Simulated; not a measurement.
# C₅H₁₂S: a spread of methods and bases

Aim: run C₅H₁₂S under a spread of inputs, and see what each costs and gives.

The runs use an electronic-structure code, Gaussian basis; the settings change from run to run.

## (1) The relaxed structure

The structure was relaxed beforehand with PBE0-D4 in a triple-zeta def2 set.

SMILES `CC(C)CCS`, 18 atoms, charge 0, spin multiplicity 1.

Atoms are counted from 1 here; the program's logs count them from 0.

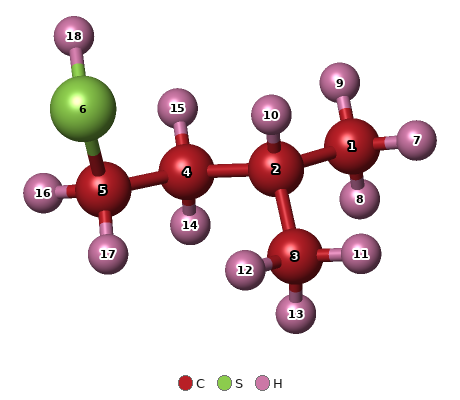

The geometry (carbon red, sulfur green, hydrogen pink); atoms are numbered from 1 in the order of the file.

As a file:

```
C     0.56305   -0.68383    1.83938
C    -0.17675   -0.09907    0.64546
C    -1.36062   -0.97424    0.26171
C     0.78980    0.10230   -0.51710
C     0.20988    0.74100   -1.76731
S    -0.52328    2.38284   -1.52672
H    -0.09993   -0.79002    2.70155
H     0.96249   -1.67601    1.60460
H     1.40245   -0.05020    2.13812
H    -0.56301    0.88683    0.92822
H    -2.01112   -1.14533    1.12285
H    -1.97238   -0.51898   -0.52020
H    -1.02342   -1.95227   -0.09838
H     1.20729   -0.87280   -0.80400
H     1.63796    0.70620   -0.17401
H     0.96798    0.80687   -2.54946
H    -0.60760    0.14086   -2.17344
H     0.59722    2.99585   -1.11128
```

## (2) wB97X-V/x2c-TZVPPall

This run has coordinates scaled by 0.92.

in.yaml

```yaml
crystal:
  periodic: [false, false, false]
  atoms:
    - {symbol: C, position_ang: [0.518004, -0.629120, 1.692231]}
    - {symbol: C, position_ang: [-0.162605, -0.091149, 0.593828]}
    - {symbol: C, position_ang: [-1.251773, -0.896304, 0.240777]}
    - {symbol: C, position_ang: [0.726612, 0.094118, -0.475732]}
    - {symbol: C, position_ang: [0.193087, 0.681721, -1.625925]}
    - {symbol: S, position_ang: [-0.481414, 2.192208, -1.404578]}
    - {symbol: H, position_ang: [-0.091939, -0.726818, 2.485424]}
    - {symbol: H, position_ang: [0.885494, -1.541930, 1.476232]}
    - {symbol: H, position_ang: [1.290258, -0.046185, 1.967070]}
    - {symbol: H, position_ang: [-0.517971, 0.815886, 0.853961]}
    - {symbol: H, position_ang: [-1.850230, -1.053700, 1.033023]}
    - {symbol: H, position_ang: [-1.814591, -0.477464, -0.478585]}
    - {symbol: H, position_ang: [-0.941550, -1.796088, -0.090509]}
    - {symbol: H, position_ang: [1.110710, -0.802980, -0.739680]}
    - {symbol: H, position_ang: [1.506922, 0.649706, -0.160086]}
    - {symbol: H, position_ang: [0.890541, 0.742321, -2.345499]}
    - {symbol: H, position_ang: [-0.558992, 0.129592, -1.999566]}
    - {symbol: H, position_ang: [0.549445, 2.756185, -1.022376]}
basis:
  gaussian: {orbitals: x2c-TZVPPall}
hamiltonian: {xc: {name: wB97X-V}}
output: {forces: true}
```

Command:

```
dft run in.yaml --threads 2 --pin off --events-out ev --progress --plain --max-ram 32768MiB --backend cuda --devices 0, --max-vram 18GiB
```

Standard output (excerpt; [...] marks lines left out):

```text
Functional definition: wB97X-V
  name "wB97X-V"
  cite "Mardirossian & Head-Gordon, Phys. Chem. Chem. Phys. 16, 9904 (2014) doi:10.1039/C3CP54374A"
  cite "Becke, J. Chem. Phys. 107, 8554 (1997) doi:10.1063/1.475007"
  cite "Vydrov & Van Voorhis, J. Chem. Phys. 133, 244103 (2010) doi:10.1063/1.3521275"
[...]
      + integral(e_c_pw_opposite_spin*poly(b97_u_opposite, cos0, cos1)) + vv10(b, c)
1912 factors; their error is unknown
491 factors; integrals over basis functions are off by at most 6.3e-6 eV
[...]
mean field -16244.27633543 eV, -596.9661445610 hartree, gradient 6.1e-5 eV, S^2 0.000000; 0 other end points of the search recorded, 0 dependent functions left out
[...]
reference -16244.27633325 eV, -596.9661444809 hartree; 29, 29 occupied and 336, 336 virtual orbitals, 1912 factors
Total energy: -16244.27633325 eV, -596.9661444809 hartree
Relativity: scalar
Atom 0 at     0.518004    -0.629120     1.692231 Å, force     0.492689    -0.259542     1.055625 eV/Å
Atom 1 at    -0.162605    -0.091149     0.593828 Å, force    -0.215892     0.624476     0.290685 eV/Å
Atom 2 at    -1.251773    -0.896304     0.240777 Å, force    -0.997635    -0.460747    -0.289881 eV/Å
Atom 3 at     0.726612     0.094118    -0.475732 Å, force     0.887392    -0.260079    -0.040233 eV/Å
Atom 4 at     0.193087     0.681721    -1.625925 Å, force    -0.161073     0.482290    -0.808016 eV/Å
Atom 5 at    -0.481414     2.192208    -1.404578 Å, force    -4.781298     2.529731    -0.729479 eV/Å
Atom 6 at    -0.091939    -0.726818     2.485424 Å, force    -2.228991    -0.434799     3.129523 eV/Å
Atom 7 at     0.885494    -1.541930     1.476232 Å, force     1.439448    -3.491623    -0.731574 eV/Å
Atom 8 at     1.290258    -0.046185     1.967070 Å, force     2.990676     2.141355     1.158246 eV/Å
Atom 9 at    -0.517971     0.815886     0.853961 Å, force    -1.347353     3.410158     1.056673 eV/Å
Atom 10 at    -1.850230    -1.053700     1.033023 Å, force    -2.385747    -0.677988     2.949145 eV/Å
Atom 11 at    -1.814591    -0.477464    -0.478585 Å, force    -2.285125     1.473006    -2.737808 eV/Å
Atom 12 at    -0.941550    -1.796088    -0.090509 Å, force     1.093934    -3.464069    -1.276052 eV/Å
Atom 13 at     1.110710    -0.802980    -0.739680 Å, force     1.555717    -3.355096    -0.895230 eV/Å
Atom 14 at     1.506922     0.649706    -0.160086 Å, force     3.058058     2.040589     1.166738 eV/Å
Atom 15 at     0.890541     0.742321    -2.345499 Å, force     2.620117     0.074582    -2.884755 eV/Å
Atom 16 at    -0.558992     0.129592    -1.999566 Å, force    -2.736186    -2.232048    -1.592064 eV/Å
Atom 17 at     0.549445     2.756185    -1.022376 Å, force     3.001269     1.859806     1.178457 eV/Å
Dipole moment:     0.238522    -0.201821     0.039120 e Å
```

Run time: 9.5 s. Hardware: 1 × H100 (card shared with other runs) with 2 threads of AMD EPYC 7R13, shared host; peak host memory 1 GiB.

Largest force 5.458 eV/Å, dipole 1.51 D.

## (3) rPW86-PBE/pcseg-2

Set apart from the defaults: coordinates scaled by 1.12, finite nuclei.

in.yaml

```yaml
crystal:
  periodic: [false, false, false]
  atoms:
    - {symbol: C, position_ang: [0.630613, -0.765886, 2.060108]}
    - {symbol: C, position_ang: [-0.197954, -0.110964, 0.722921]}
    - {symbol: C, position_ang: [-1.523898, -1.091152, 0.293120]}
    - {symbol: C, position_ang: [0.884571, 0.114579, -0.579152]}
    - {symbol: C, position_ang: [0.235062, 0.829921, -1.979387]}
    - {symbol: S, position_ang: [-0.586069, 2.668775, -1.709921]}
    - {symbol: H, position_ang: [-0.111926, -0.884822, 3.025734]}
    - {symbol: H, position_ang: [1.077992, -1.877133, 1.797152]}
    - {symbol: H, position_ang: [1.570749, -0.056225, 2.394694]}
    - {symbol: H, position_ang: [-0.630574, 0.993253, 1.039604]}
    - {symbol: H, position_ang: [-2.252453, -1.282765, 1.257593]}
    - {symbol: H, position_ang: [-2.209067, -0.581260, -0.582625]}
    - {symbol: H, position_ang: [-1.146234, -2.186542, -0.110185]}
    - {symbol: H, position_ang: [1.352169, -0.977541, -0.900480]}
    - {symbol: H, position_ang: [1.834514, 0.790946, -0.194888]}
    - {symbol: H, position_ang: [1.084137, 0.903695, -2.855390]}
    - {symbol: H, position_ang: [-0.680512, 0.157764, -2.434255]}
    - {symbol: H, position_ang: [0.668890, 3.355356, -1.244632]}
basis:
  gaussian: {orbitals: pcseg-2, nuclear_model: gaussian}
hamiltonian: {xc: {name: rPW86-PBE}}
```

Same command.

Standard output:

```text
Functional definition: rPW86-PBE
  name "rPW86-PBE"
  cite "Murray, Lee & Langreth, J. Chem. Theory Comput. 5, 2754 (2009) doi:10.1021/ct900365q"
  cite "Perdew, Burke & Ernzerhof, Phys. Rev. Lett. 77, 3865 (1996) doi:10.1103/PhysRevLett.77.3865"
  parent pbe
  exchange = rpw86_x
  correlation = pbe_c
1674 factors; their error is unknown
mean field evaluation 1: about -16218.6521 eV, gradient 8.6e1 eV
mean field evaluation 2: about -16102.4123 eV, gradient 1.9e2 eV
mean field evaluation 4: about -16237.2503 eV, gradient 1.5e1 eV
mean field evaluation 8: about -16237.8690 eV, gradient 2.2e-1 eV
mean field evaluation 16: about -16237.7735 eV, gradient 2.8e-3 eV
mean field -16237.77347778 eV, -596.7271689504 hartree, gradient 2.8e-5 eV, S^2 0.000000; 0 other end points of the search recorded, 0 dependent functions left out
reference -16237.77364589 eV, -596.7271751281 hartree; 29, 29 occupied and 323, 323 virtual orbitals, 1674 factors
Total energy: -16237.77364589 eV, -596.7271751281 hartree
```

Run time: 10 s. Hardware: 1 × H100 (card shared with other runs) with 2 threads of AMD EPYC 7R13, shared host; peak host memory 0.92 GiB.

## (4) HSE06/def2-SVPD

This run has charge +1, multiplicity 2, a point charge of 2.00 e beside it.

in.yaml

```yaml
crystal:
  periodic: [false, false, false]
  atoms:
    - {symbol: C, position_ang: [0.563047, -0.683826, 1.839382]}
    - {symbol: C, position_ang: [-0.176745, -0.099075, 0.645465]}
    - {symbol: C, position_ang: [-1.360623, -0.974243, 0.261714]}
    - {symbol: C, position_ang: [0.789796, 0.102302, -0.517100]}
    - {symbol: C, position_ang: [0.209877, 0.741001, -1.767310]}
    - {symbol: S, position_ang: [-0.523276, 2.382835, -1.526715]}
    - {symbol: H, position_ang: [-0.099934, -0.790020, 2.701548]}
    - {symbol: H, position_ang: [0.962493, -1.676011, 1.604600]}
    - {symbol: H, position_ang: [1.402454, -0.050201, 2.138120]}
    - {symbol: H, position_ang: [-0.563012, 0.886833, 0.928218]}
    - {symbol: H, position_ang: [-2.011119, -1.145326, 1.122851]}
    - {symbol: H, position_ang: [-1.972382, -0.518982, -0.520201]}
    - {symbol: H, position_ang: [-1.023424, -1.952270, -0.098379]}
    - {symbol: H, position_ang: [1.207294, -0.872804, -0.804000]}
    - {symbol: H, position_ang: [1.637959, 0.706202, -0.174007]}
    - {symbol: H, position_ang: [0.967980, 0.806871, -2.549456]}
    - {symbol: H, position_ang: [-0.607600, 0.140861, -2.173442]}
    - {symbol: H, position_ang: [0.597223, 2.995854, -1.111278]}
basis:
  gaussian: {orbitals: def2-SVPD, point_charges: [{charge: 2.00, position_ang: [5.348, -0.922, 0.608]}]}
total_charge: 1
magnetization: {spin_polarized: true, initial_magnetization: 1}
hamiltonian: {xc: {name: HSE06}}
output: {forces: true}
```

Command:

```
dft run in.yaml --threads 2 --pin off --events-out ev --progress --plain --max-ram 32768MiB --backend cpu
```

Standard output:

```text
Functional definition: HSE06
  name "HSE06"
  cite "Heyd, Scuseria & Ernzerhof, J. Chem. Phys. 118, 8207 (2003) doi:10.1063/1.1564060"
  cite "Krukau, Vydrov, Izmaylov & Scuseria, J. Chem. Phys. 125, 224106 (2006) doi:10.1063/1.2404663"
  cite "Heyd & Scuseria, J. Chem. Phys. 120, 7274 (2004) doi:10.1063/1.1668634"
  cite "Ernzerhof & Perdew, J. Chem. Phys. 109, 3313 (1998) doi:10.1063/1.476928"
  cite "Perdew, Burke & Ernzerhof, Phys. Rev. Lett. 77, 3865 (1996) doi:10.1103/PhysRevLett.77.3865"
  parent pbe
  parameter a = 0.25
  parameter omega = 0.11/bohr
  # The whole range is PBE's own exchange, as in plane waves. The composition of these papers is wPBEh.
  exchange = pbe_x - a*pbe_x_sr(omega) + a*exact_x_sr(omega)
  correlation = pbe_c
1888 factors; their error is unknown
259 factors; integrals over basis functions are off by at most 4.9e-7 eV
mean field evaluation 1: about -16164.9525 eV, gradient 6.3e1 eV
mean field evaluation 2: about -16028.7495 eV, gradient 1.4e2 eV
mean field evaluation 4: about -16185.2915 eV, gradient 8.1e0 eV
mean field evaluation 8: about -16185.6490 eV, gradient 3.0e-1 eV
mean field evaluation 16: about -16185.6807 eV, gradient 9.2e-4 eV
mean field -16185.68067760 eV, -594.8127938534 hartree, gradient 5.2e-5 eV, S^2 0.754834; 1 other end points of the search recorded, 0 dependent functions left out
the calculation of the forces begins
reference -16185.68075178 eV, -594.8127965793 hartree; 29, 28 occupied and 194, 195 virtual orbitals, 1888 factors
Total energy: -16185.68075178 eV, -594.8127965793 hartree
Atom 0 at     0.563047    -0.683826     1.839382 Å, force     0.012314     0.168808    -0.261478 eV/Å
Atom 1 at    -0.176745    -0.099075     0.645465 Å, force    -0.072029    -0.526974     0.035498 eV/Å
Atom 2 at    -1.360623    -0.974243     0.261714 Å, force     0.072943     0.100829    -0.013387 eV/Å
Atom 3 at     0.789796     0.102302    -0.517100 Å, force     0.205044     0.167881     0.272978 eV/Å
Atom 4 at     0.209877     0.741001    -1.767310 Å, force    -0.645081    -0.155877     0.070133 eV/Å
Atom 5 at    -0.523276     2.382835    -1.526715 Å, force    -0.246396    -0.576164    -0.257109 eV/Å
Atom 6 at    -0.099934    -0.790020     2.701548 Å, force    -0.039488    -0.038163     0.148250 eV/Å
Atom 7 at     0.962493    -1.676011     1.604600 Å, force    -0.055510    -0.352825    -0.059653 eV/Å
Atom 8 at     1.402454    -0.050201     2.138120 Å, force     0.220024     0.315312     0.209902 eV/Å
Atom 9 at    -0.563012     0.886833     0.928218 Å, force    -0.145258     0.467581     0.147958 eV/Å
Atom 10 at    -2.011119    -1.145326     1.122851 Å, force    -0.123590    -0.007186     0.093055 eV/Å
Atom 11 at    -1.972382    -0.518982    -0.520201 Å, force    -0.222446     0.037907    -0.125322 eV/Å
Atom 12 at    -1.023424    -1.952270    -0.098379 Å, force     0.039946    -0.195651    -0.043600 eV/Å
Atom 13 at     1.207294    -0.872804    -0.804000 Å, force    -0.090766    -0.198063    -0.273277 eV/Å
Atom 14 at     1.637959     0.706202    -0.174007 Å, force     0.283074     0.306430     0.135743 eV/Å
Atom 15 at     0.967980     0.806871    -2.549456 Å, force     0.272534     0.383401    -0.371218 eV/Å
Atom 16 at    -0.607600     0.140861    -2.173442 Å, force    -0.236249    -0.107459    -0.099595 eV/Å
Atom 17 at     0.597223     2.995854    -1.111278 Å, force     0.403257     0.395127     0.215184 eV/Å
Dipole moment:    -0.445463     0.971653    -0.823989 e Å
```

It took 16 s on 2 threads of AMD EPYC 7R13, shared host; peak memory 1.1 GiB.

Largest force 0.677 eV/Å, ⟨S²⟩ 0.755.

## (5) BHLYP/aug-cc-pVTZ

Options: D3(BJ) with three-body dispersion, relativity set to scalar.

Changes to in.yaml since step 4:

```diff
@@ -22,6 +22,4 @@
 basis:
-  gaussian: {orbitals: def2-SVPD, point_charges: [{charge: 2.00, position_ang: [5.348, -0.922, 0.608]}]}
-total_charge: 1
-magnetization: {spin_polarized: true, initial_magnetization: 1}
-hamiltonian: {xc: {name: HSE06}}
+  gaussian: {orbitals: aug-cc-pVTZ}
+hamiltonian: {xc: {name: BHLYP}, dispersion: d3bjatm, pseudopotentials: {relativity: scalar}}
 output: {forces: true}
```

Command:

```
dft run in.yaml --threads 2 --pin off --events-out ev --progress --plain --max-ram 32768MiB --backend cuda --devices 0, --max-vram 18GiB
```

Standard output:

```text
Functional definition: BHLYP
  name "BHLYP"
  cite "Becke, J. Chem. Phys. 98, 1372 (1993) doi:10.1063/1.464304"
  cite "Becke, Phys. Rev. A 38, 3098 (1988) doi:10.1103/PhysRevA.38.3098"
  cite "Lee, Yang & Parr, Phys. Rev. B 37, 785 (1988) doi:10.1103/PhysRevB.37.785"
  parameter a = 0.5
  exchange = (1 - a)*b88_x + a*exact_x
  correlation = lyp_c
2280 factors; their error is unknown
mean field evaluation 1: about -16231.8634 eV, gradient 6.9e1 eV
mean field evaluation 2: about -16231.8802 eV, gradient 6.8e1 eV
mean field evaluation 4: about -16243.4282 eV, gradient 2.9e0 eV
mean field evaluation 8: about -16243.4510 eV, gradient 4.6e-2 eV
mean field evaluation 16: about -16243.5258 eV, gradient 7.1e-5 eV
mean field -16243.52576690 eV, -596.9385616763 hartree, gradient 3.3e-5 eV, S^2 0.000000; 0 other end points of the search recorded, 0 dependent functions left out
the calculation of the forces begins
reference -16243.52601500 eV, -596.9385707938 hartree; 29, 29 occupied and 527, 527 virtual orbitals, 2280 factors
Total energy: -16244.09096783 eV, -596.9593324274 hartree
Relativity: scalar
Atom 0 at     0.563047    -0.683826     1.839382 Å, force     0.112901    -0.097630     0.195574 eV/Å
Atom 1 at    -0.176745    -0.099075     0.645465 Å, force    -0.078556     0.258160     0.052911 eV/Å
Atom 2 at    -1.360623    -0.974243     0.261714 Å, force    -0.210506    -0.143886    -0.053445 eV/Å
Atom 3 at     0.789796     0.102302    -0.517100 Å, force     0.289359    -0.084410     0.006123 eV/Å
Atom 4 at     0.209877     0.741001    -1.767310 Å, force    -0.021291    -0.298098    -0.333523 eV/Å
Atom 5 at    -0.523276     2.382835    -1.526715 Å, force     0.274954     0.168680     0.088955 eV/Å
Atom 6 at    -0.099934    -0.790020     2.701548 Å, force     0.191635     0.033450    -0.256739 eV/Å
Atom 7 at     0.962493    -1.676011     1.604600 Å, force    -0.117190     0.289058     0.064737 eV/Å
Atom 8 at     1.402454    -0.050201     2.138120 Å, force    -0.249990    -0.183590    -0.092111 eV/Å
Atom 9 at    -0.563012     0.886833     0.928218 Å, force     0.126717    -0.347492    -0.073554 eV/Å
Atom 10 at    -2.011119    -1.145326     1.122851 Å, force     0.195958     0.052081    -0.249605 eV/Å
Atom 11 at    -1.972382    -0.518982    -0.520201 Å, force     0.193743    -0.136425     0.238092 eV/Å
Atom 12 at    -1.023424    -1.952270    -0.098379 Å, force    -0.094631     0.287577     0.101783 eV/Å
Atom 13 at     1.207294    -0.872804    -0.804000 Å, force    -0.133906     0.301659     0.081624 eV/Å
Atom 14 at     1.637959     0.706202    -0.174007 Å, force    -0.268944    -0.179415    -0.107750 eV/Å
Atom 15 at     0.967980     0.806871    -2.549456 Å, force    -0.245681    -0.016869     0.278097 eV/Å
Atom 16 at    -0.607600     0.140861    -2.173442 Å, force     0.287897     0.187150     0.140669 eV/Å
Atom 17 at     0.597223     2.995854    -1.111278 Å, force    -0.252468    -0.089999    -0.081838 eV/Å
Dipole moment:     0.232491    -0.213074     0.048826 e Å
```

It took 9 s on 1 × H100 (card shared with other runs) with 2 threads of AMD EPYC 7R13, shared host; peak host memory 1.2 GiB.

Largest force 0.448 eV/Å, dipole 1.53 D.

## (6) revPBE/ANO-RCC-VTZP

Options: charge +1, multiplicity 2, D3(BJ) with three-body dispersion, the search for lower states set to light.

Changes to in.yaml since step 5:

```diff
@@ -22,4 +22,7 @@
 basis:
-  gaussian: {orbitals: aug-cc-pVTZ}
-hamiltonian: {xc: {name: BHLYP}, dispersion: d3bjatm, pseudopotentials: {relativity: scalar}}
+  gaussian: {orbitals: ANO-RCC-VTZP}
+total_charge: 1
+magnetization: {spin_polarized: true, initial_magnetization: 1}
+hamiltonian: {xc: {name: revPBE}, dispersion: d3bjatm}
+scf: {lower_state_search: light}
 output: {forces: true}
```

Same command.

Standard output (excerpt; [...] marks lines left out):

```text
Functional definition: revPBE
  name "revPBE"
  cite "Zhang & Yang, Phys. Rev. Lett. 80, 890 (1998) doi:10.1103/PhysRevLett.80.890"
  cite "Perdew, Burke & Ernzerhof, Phys. Rev. Lett. 77, 3865 (1996) doi:10.1103/PhysRevLett.77.3865"
[...]
2103 factors; their error is unknown
[...]
mean field -16238.78422367 eV, -596.7643131765 hartree, gradient 5.2e-5 eV, S^2 0.752942; 6 other end points of the search recorded, 0 dependent functions left out
[...]
reference -16238.78429953 eV, -596.7643159642 hartree; 29, 28 occupied and 323, 324 virtual orbitals, 2103 factors
Total energy: -16239.90309018 eV, -596.8054307625 hartree
Relativity: scalar
Atom 0 at     0.563047    -0.683826     1.839382 Å, force     0.261855     0.333654    -0.174639 eV/Å
Atom 1 at    -0.176745    -0.099075     0.645465 Å, force    -0.332832    -0.780798     0.207993 eV/Å
[...]
Atom 8 at     1.402454    -0.050201     2.138120 Å, force     0.187135     0.072415     0.017136 eV/Å
Atom 9 at    -0.563012     0.886833     0.928218 Å, force    -0.242080     0.705826    -0.046921 eV/Å
Atom 10 at    -2.011119    -1.145326     1.122851 Å, force    -0.139800    -0.074579     0.098574 eV/Å
Atom 11 at    -1.972382    -0.518982    -0.520201 Å, force    -0.194258     0.070942    -0.127369 eV/Å
Atom 12 at    -1.023424    -1.952270    -0.098379 Å, force     0.118602    -0.178918     0.011906 eV/Å
Atom 13 at     1.207294    -0.872804    -0.804000 Å, force     0.030613    -0.056732    -0.146507 eV/Å
Atom 14 at     1.637959     0.706202    -0.174007 Å, force     0.174323     0.058061     0.011200 eV/Å
Atom 15 at     0.967980     0.806871    -2.549456 Å, force     0.431474     0.293156    -0.213456 eV/Å
Atom 16 at    -0.607600     0.140861    -2.173442 Å, force    -0.210460    -0.015536    -0.093051 eV/Å
Atom 17 at     0.597223     2.995854    -1.111278 Å, force     0.429367     0.276941     0.207220 eV/Å
Dipole moment:     0.200817     0.480894    -0.445727 e Å
```

Wall time 11 s (1 × H100 (card shared with other runs) with 2 threads of AMD EPYC 7R13, shared host); peak host memory 1.1 GiB.

Largest force 1.157 eV/Å, ⟨S²⟩ 0.753.

(Part 1 of 2 ends here.)
